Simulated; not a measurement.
Single-point calculation, with input and output: MgAu

System: MgAu (2 atoms in the cell).
Method: DFT PBE, spin-orbit coupling, plane waves, PAW.

The structure derives from an entry of the Crystallography Open Database. It belongs to a series of runs on one base structure; here: spin-orbit coupling: topological invariants. Figures and captions count atoms from 1; the log counts them from 0 in places.

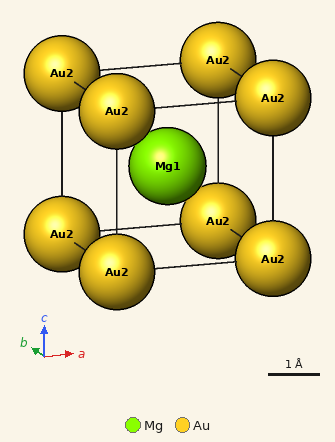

Fig. 1: The structure as given in the input (spheres-only view of the cell of the calculation, seen slightly off an axis; atoms are numbered from 1 in the order of the input). An atom can appear more than once, as a periodic image.

### Key numbers

| quantity | value |
| --- | --- |
| outcome | converged |
| space group (tolerance 0.01 Å) | Pm-3m (221) |
| electrons treated | 29 |
| free energy | −15111.8080 eV |
| Fermi energy | 14.405 eV |
| gap on the k-point mesh | none (metallic) |
| net moment of the cell | 0.00 μB |
| integrated absolute moment | 0.00 μB |
| pressure | 3.63 GPa |
| largest force (length of the vector) | under 0.001 eV/Å |
| hardware | 4 threads of Arm Neoverse V2, 24 GiB of memory available, shared host |
| wall time | 2.2 s (CPU time 7.7 s) |
| peak memory | 0.43 GiB |

### Input file
```yaml
crystal:
  lattice:
    - [3.2589999065, 0.0, 0.0]
    - [0.0, 3.2589999065, 0.0]
    - [0.0, 0.0, 3.2589999065]
  atoms:
    - { symbol: Mg, position: [0.5, 0.5, 0.5] }
    - { symbol: Au, position: [0.0, 0.0, 0.0] }
basis:
  ecutwfc: 420
  ecutrho_ratio: 4
kpoints:
  mp_grid: { grid: [6, 6, 6] }
hamiltonian:
  xc: pbe
scf:
  occupations: { method: gaussian, width: 0.05 }
output:
  forces: true
  stress: true
  eigenvalues: true
  populations: true
  topological_invariants: true
magnetization:
  noncollinear: true
  spin_orbit: true
```

Command:
```bash
dft run input.yaml --threads 4 --pin off --max-ram 9216MiB --backend cpu --events-out ev --progress --plain --runs-dir out
```

### What the program printed
```
band count auto-derived: 44 (N_el = 29.0; filled up to band 29; 38 without output.topological_invariants, output.pair_interaction, output.eigenstates.de_dk, output.active_space.bands or, under a hybrid functional, output.transmission)
Engine: dft, aarch64-unknown-linux-gnu
Pseudopotentials: kind: paw_fr
Pseudopotential: Mg, paw_fr, valence charge 10, recommended cutoff 420 eV (normal), Mg.paw#standard-fr
Pseudopotential: Au, paw_fr, valence charge 19, recommended cutoff 420 eV (normal), Au.paw#standard-fr
Functional definition: PBE
  parameter kappa = 0.804
  parameter beta = 0.06672455060314922
  exchange = pbe_x(kappa = kappa, mu = beta*pi^2/3)
  correlation = pbe_c(beta = beta)
non-collinear run that drives no moment, with spin-orbit: no starting moment large enough to seed its density (crystal.atoms[].spin), no starting occupations that ask for one, no magnetisation constraint and no magnetic field, so the semilocal B_xc is pinned to zero
Crystal: 2 atoms, lattice volume = 34.614 Å³
Basis set: ecut = 420 eV, 691 PW (Γ), exchange–correlation on 48×48×48 points (8 copies of the dense FFT grid, shifted against one another)
Bands: 44, of which v1, the nominal top of the filled ones, is band 29 counted from 1 (28 counted from 0)
Symmetry: 48 space group operations + 48 with time reversal
Magnetic group: BNS 221.93 (UNI 1595), of the structure as read, at distance tolerance 3.3e-5 Å
k-points: 20 of 216
Projection manifold: j_resolved (fully-relativistic pseudo-atomic orbitals)
Non-local potential: Mg, projectors of the file, l = 0: 3, l = 1: 4, l = 2: 2
Non-local potential: Au, projectors of the file, l = 0: 3, l = 1: 4, l = 2: 4, l = 3: 2
PAW form: soft (Blöchl's): semilocal exchange-correlation on the pseudo side does not see the compensation charge
PAW one-centre angular grid: Mg, 110 points (default); XC on 96 Gauss nodes
PAW one-centre angular grid: Au, 590 points (default); XC on 64 Gauss nodes
Initial density: superposition of atomic densities (chi_scale 0.1, normalization cell, long waves kept (reshape's long-wave potential 0.00 eV rms))
Initial wavefunctions: pseudopotential atomic-orbital guess
Functional: x = pbe(κ = 0.804, μ = 0.2195149727645171), c = pbe(β = 0.06672455060314922)
SCF iter   1: F=—  HF=-15115.078086 eV  |F-HF|=—  |Δ(HF+E_count)|=         —  Δρ=1.62e-1  dr2=1.33e1  dr2_m=0.00e0 (ungated)  ethr=3.10e-3  |M|=0.00e0 ∫|m|=0.00e0 μB  |m|>n=0.0e0 m-floor=0.0e0 τ_xc=0.0e0  β_m=0.30  ⟨swp⟩=7.8  Hψ=2062  notcnv=0  defer=34
preconditioner: auto → none  [insulator: Δε(μ)=0.137 eV  Ē_g=12.034 eV  σ=0.050 eV  W_gap=0.79  n_scr=6 (ndim 8)  ℏωp=22.8 eV  f_vac=0.000  D(μ)=1.82/eV (n_scr^D=18)  ε∞_Penn≈4.6]
SCF iter   2: F=—  HF=-15111.871628 eV  |F-HF|=—  |Δ(HF+E_count)|=    3.21e0  Δρ=4.02e-2  dr2=2.60e-1  dr2_m=0.00e0 (ungated)  ethr=3.10e-3  |M|=0.00e0 ∫|m|=0.00e0 μB  |m|>n=0.0e0 m-floor=0.0e0 τ_xc=0.0e0  β_m=0.29  ⟨swp⟩=3.0  Hψ=930  notcnv=0  defer=182
SCF iter   3: F=—  HF=-15111.814474 eV  |F-HF|=—  |Δ(HF+E_count)|=   5.72e-2  Δρ=2.39e-2  dr2=8.17e-2  dr2_m=0.00e0 (ungated)  ethr=8.97e-4  |M|=0.00e0 ∫|m|=0.00e0 μB  |m|>n=0.0e0 m-floor=0.0e0 τ_xc=0.0e0  β_m=0.52  ⟨swp⟩=2.9  Hψ=797  notcnv=0  defer=180
SCF iter   4: F=—  HF=-15111.807266 eV  |F-HF|=—  |Δ(HF+E_count)|=   7.21e-3  Δρ=3.25e-3  dr2=2.64e-3  dr2_m=0.00e0 (ungated)  ethr=2.82e-4  |M|=0.00e0 ∫|m|=0.00e0 μB  |m|>n=0.0e0 m-floor=0.0e0 τ_xc=0.0e0  β_m=0.65  ⟨swp⟩=2.1  Hψ=750  notcnv=0  defer=180
SCF iter   5: F=—  HF=-15111.808103 eV  |F-HF|=—  |Δ(HF+E_count)|=   8.36e-4  Δρ=8.04e-4  dr2=3.62e-4  dr2_m=0.00e0 (ungated)  ethr=9.10e-6  |M|=0.00e0 ∫|m|=0.00e0 μB  |m|>n=0.0e0 m-floor=0.0e0 τ_xc=0.0e0  β_m=0.68  ⟨swp⟩=2.0  Hψ=651  notcnv=0  defer=180
SCF iter   6: F=—  HF=-15111.808008 eV  |F-HF|=—  |Δ(HF+E_count)|=   9.46e-5  Δρ=2.11e-4  dr2=2.55e-5  dr2_m=0.00e0 (ungated)  ethr=1.25e-6  |M|=0.00e0 ∫|m|=0.00e0 μB  |m|>n=0.0e0 m-floor=0.0e0 τ_xc=0.0e0  β_m=0.80  ⟨swp⟩=2.0  Hψ=449  notcnv=0  defer=180
SCF iter   7: F=—  HF=-15111.808008 eV  |F-HF|=—  |Δ(HF+E_count)|=   1.01e-8  Δρ=1.26e-5  dr2=7.18e-8  dr2_m=0.00e0 (ungated)  ethr=3.45e-10  |M|=0.00e0 ∫|m|=0.00e0 μB  |m|>n=0.0e0 m-floor=0.0e0 τ_xc=0.0e0  β_m=0.89  ⟨swp⟩=10.7  Hψ=2600  notcnv=0
SCF iter   8: F=-15111.808008 eV  HF=-15111.808008 eV  |F-HF|=3.64e-12  |Δ(HF+E_count)|=   1.44e-8  Δρ=4.85e-7  dr2=3.03e-11  dr2_m=0.00e0 (ungated)  ethr=2.48e-10  |M|=0.00e0 ∫|m|=0.00e0 μB  |m|>n=0.0e0 m-floor=0.0e0 τ_xc=0.0e0  ⟨swp⟩=2.0  Hψ=1273  notcnv=0
Converged-ψ floor refinement (derivative, response, wavefunction or occupation consumer): ⟨swp⟩=7.3  Hψ=3591  notcnv=0
SCF 1 converged in 8 iterations: F = -15111.808008 eV  dr2 = 3.03e-11
  greatest PAW one-centre occupation: 1.000 electrons in one spin orbital (limit 2), on the Au atom at site 1 (counted from 0), in its partial waves of l = 0
SCF converged after 8 iterations
Magnetization: |M| = 0.0000 μB,  M = (+0.0000, +0.0000, +0.0000) μB
Absolute magnetization: 0.0000 μB (∫|m|)
  site 0: m = (+0.0000, +0.0000, +0.0000) μB, |m| = 0.0000 μB  (R = 1.16 Å)
  site 1: m = (+0.0000, +0.0000, +0.0000) μB, |m| = 0.0000 μB  (R = 1.16 Å)
Free energy (F): -15111.808008 eV
Harris-Foulkes:  -15111.808008 eV  (|F-HF|=3.64e-12)
Internal energy: -15111.806552 eV  (E = F + TS)
E sigma→0 (E₀):  -15111.807280 eV
Entropy (-TS):   -0.001456 eV (-0.728 meV/atom)
Fermi energy:    14.404714 eV
--- Per-component energies (eV) ---
  E_band       = -613.494485
  E_kinetic    = 682.287680
  E_local      = -3447.703407  (includes V_loc(G=0)·N_el)
  E_nonlocal   = 153.433967
  E_hartree    = 1347.974902
  E_xc         = -259.082518
  E_vxc        = -315.385855  (∫ρ·V_xc dr)
  E_paw        = -10025.855930  (= ΣΔE_a)
  E_vpaw       = -382.077931  (= ΣTr[D̂ρ^β])
  E_aug_tail   = 0.001310  (compensation charges beyond the density's cutoff)
  E_ewald      = -3562.862555
  E_smearing   = -0.001456  (= −TS)
  E_closure    = -0.000000  (closes the sum)
  Σ components = -15111.808008   (vs F -15111.808008, Δ=0.00e0)
--- Forces (eV/Å), atoms counted from 1 ---
  atom   1  Mg     0.00000000    -0.00000000    -0.00000000
  atom   2  Au    -0.00000000    -0.00000000    -0.00000000
  max |Σ_I F_I| component: 1.84e-29 eV/Å
--- Stress (GPa, compression-positive) ---
        3.632484      -0.000000       0.000000
       -0.000000       3.632484       0.000000
        0.000000       0.000000       3.632484
  P = ⅓ Tr σ = 3.6325 GPa (36.325 kbar)
--- Band table (eV; the first three rows and the last of 20) ---
  k-point 0: bands = ["-91.5581", "-91.5581", "-61.3687", "-61.3687", "-55.2935", "-55.2935", "-38.7433", "-38.7433", "-38.7433", "-38.7433", "-28.3095", "-28.3095", "-28.0214", "-28.0214", "-28.0214", "-28.0214", "5.2542", "5.2542", "8.2595", "8.2595", "8.2595", "8.2595", "10.2772", "10.2772", "10.2772", "10.2772", "10.9927", "10.9927", "18.9754", "18.9754", "20.1252", "20.1252", "20.1252", "20.1252", "23.3202", "23.3202", "23.3202", "23.3202", "24.6197", "24.6197", "31.7911", "31.7911", "31.7956", "31.7956"]
  k-point 1: bands = ["-91.5580", "-91.5580", "-61.3686", "-61.3686", "-55.2942", "-55.2942", "-38.7492", "-38.7492", "-38.7426", "-38.7426", "-28.3106", "-28.3106", "-28.0238", "-28.0238", "-28.0212", "-28.0212", "5.6898", "5.6898", "8.3076", "8.3076", "8.4109", "8.4109", "10.1426", "10.1426", "10.2367", "10.2367", "10.8741", "10.8741", "17.0757", "17.0757", "19.9695", "19.9695", "20.7236", "20.7236", "22.9449", "22.9449", "24.1467", "24.1467", "27.1920", "27.1920", "30.0831", "30.0831", "30.3184", "30.3184"]
  k-point 2: bands = ["-91.5577", "-91.5577", "-61.3682", "-61.3682", "-55.2956", "-55.2956", "-38.7608", "-38.7608", "-38.7411", "-38.7411", "-28.3127", "-28.3127", "-28.0287", "-28.0287", "-28.0210", "-28.0210", "6.7705", "6.7705", "8.3984", "8.3984", "8.7904", "8.7904", "9.9845", "9.9845", "10.0850", "10.0850", "10.7580", "10.7580", "13.8377", "13.8377", "21.2981", "21.2981", "22.1739", "22.1739", "22.2315", "22.2315", "24.9004", "24.9004", "27.4782", "27.4782", "27.7945", "27.7945", "28.7179", "28.7179"]
  k-point 19: bands = ["-91.5565", "-91.5565", "-61.3666", "-61.3666", "-55.3019", "-55.3019", "-38.7735", "-38.7735", "-38.7735", "-38.7735", "-28.3210", "-28.3210", "-28.0336", "-28.0336", "-28.0336", "-28.0336", "8.0554", "8.0554", "8.0554", "8.0554", "8.9239", "8.9239", "11.2419", "11.2419", "11.2419", "11.2419", "15.3102", "15.3102", "16.8088", "16.8088", "16.8088", "16.8088", "16.9848", "16.9848", "19.2267", "19.2267", "20.3584", "20.3584", "20.3584", "20.3584", "20.7743", "20.7743", "38.4913", "38.4913"]
--- Löwdin populations: 2 sites ---
  site symbol       q [e]
     0     Mg      9.0919
     1     Au     19.3267
  spilling = 0.020051 (of n_electrons = 29.000000)
--- Topological invariants of the lowest 29 bands, as many as the electrons (of this functional, at the state reached) ---
  no Z2 indices: the filled and the empty bands touch
  bands 29 and 30 are not found separated in these cells of the mesh, within one of each symmetry-equivalent set of those that the search began with, neighbours on one line: 10
    smallest gap kept 0 eV, known to 1.0e-4 eV, at k = (0.3333, 0.3333, 0.3333) in reciprocal vectors, cells: 10
  smallest direct gap kept (no minimum is searched for): 0 eV, known to 1.0e-4 eV, at k = (0.0000, 0.0000, 0.0000) in reciprocal vectors
  plane       ν
  k1 = 0      –   in a cell that reaches it, or an image of one, bands 29 and 30 touch: smallest gap kept 0 eV, known to 1.0e-4 eV, at k = (0.0000, 0.0000, 0.0000) in reciprocal vectors
  k1 = 1/2    –   in a cell that reaches it, or an image of one, bands 29 and 30 touch: smallest gap kept 0 eV, known to 1.0e-4 eV, at k = (0.0000, 0.0000, 0.3333) in reciprocal vectors
  k2 = 0      –   in a cell that reaches it, or an image of one, bands 29 and 30 touch: smallest gap kept 0 eV, known to 1.0e-4 eV, at k = (0.0000, 0.0000, 0.0000) in reciprocal vectors
  k2 = 1/2    –   in a cell that reaches it, or an image of one, bands 29 and 30 touch: smallest gap kept 0 eV, known to 1.0e-4 eV, at k = (0.0000, 0.0000, 0.3333) in reciprocal vectors
  k3 = 0      –   in a cell that reaches it, or an image of one, bands 29 and 30 touch: smallest gap kept 0 eV, known to 1.0e-4 eV, at k = (0.0000, 0.0000, 0.0000) in reciprocal vectors
  k3 = 1/2    –   in a cell that reaches it, or an image of one, bands 29 and 30 touch: smallest gap kept 0 eV, known to 1.0e-4 eV, at k = (0.0000, 0.0000, 0.3333) in reciprocal vectors
```

### File populations.tsv
```
# site	symbol	l	j	q
# orbitals = lowdin
# n_electrons = 29.000000
# spilling = 0.020051
0	Mg	0_2S	0.5	1.998528
0	Mg	0_3S	0.5	1.093383
0	Mg	1_2P	0.5	1.999986
0	Mg	1_2P	1.5	3.999969
1	Au	0_5S	0.5	1.994357
1	Au	0_6S	0.5	1.517201
1	Au	1_5P	0.5	1.999337
1	Au	1_5P	1.5	3.998008
1	Au	2_5D	1.5	3.953524
1	Au	2_5D	2.5	5.864224
```

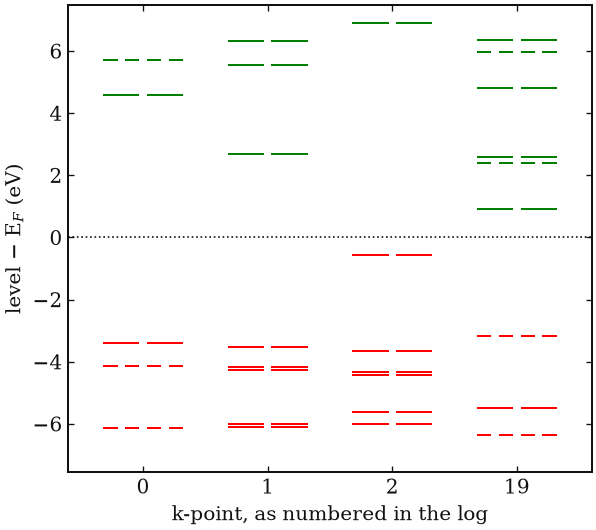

Fig. 2: Kohn–Sham levels near the Fermi level (dotted) at the few k-points that the log prints; levels within 0.02 eV of each other stand side by side. The system is metallic on the full mesh.
